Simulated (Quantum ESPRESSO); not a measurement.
# ZnCu: electron bands

ZnCu in the cubic space group Pm3̄m, a = 2.945 Å. The plot shows bands taken from a PBEsol calculation by Quantum ESPRESSO (a plane-wave cutoff of 544 eV and 14 × 14 × 14 k-points). Zero is the Fermi level.

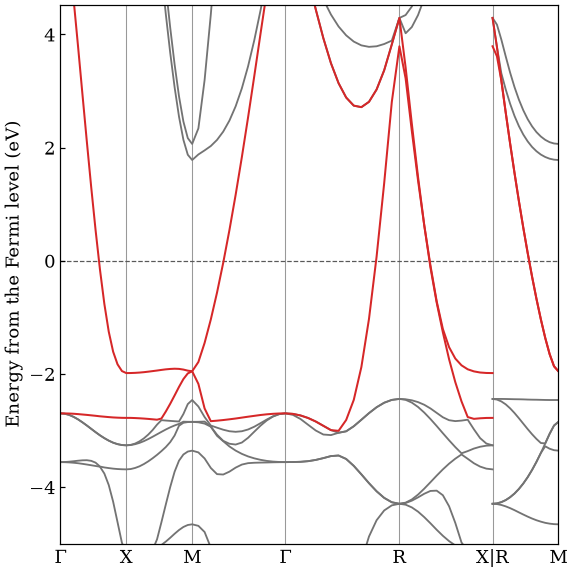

Two bands cross the Fermi level on these lines, so there is no gap. The lowest of them runs from −3.01 eV between Γ and R (about 47 % of the way from Γ) to 3.79 eV at R. Another, higher up, runs from −1.99 eV at X to 6.13 eV at Γ.

Wall times in the study that this comes from, which may hold more runs than are used here (Quantum ESPRESSO's pw.x, PBEsol, ZnCu, 2 atoms, cutoff 544.2 eV), all on 4 MPI ranks of Arm Neoverse V2, shared host:

| run | k-mesh | wall time |
| --- | --- | --- |
| SCF | 14×14×14 | 11 s |
| bands at fixed density | – | 4.8 s |

Each time is that of one step. Some steps read the files of earlier runs, which need not all be listed here.

[This study's Quantum ESPRESSO runs used version 7.5.]
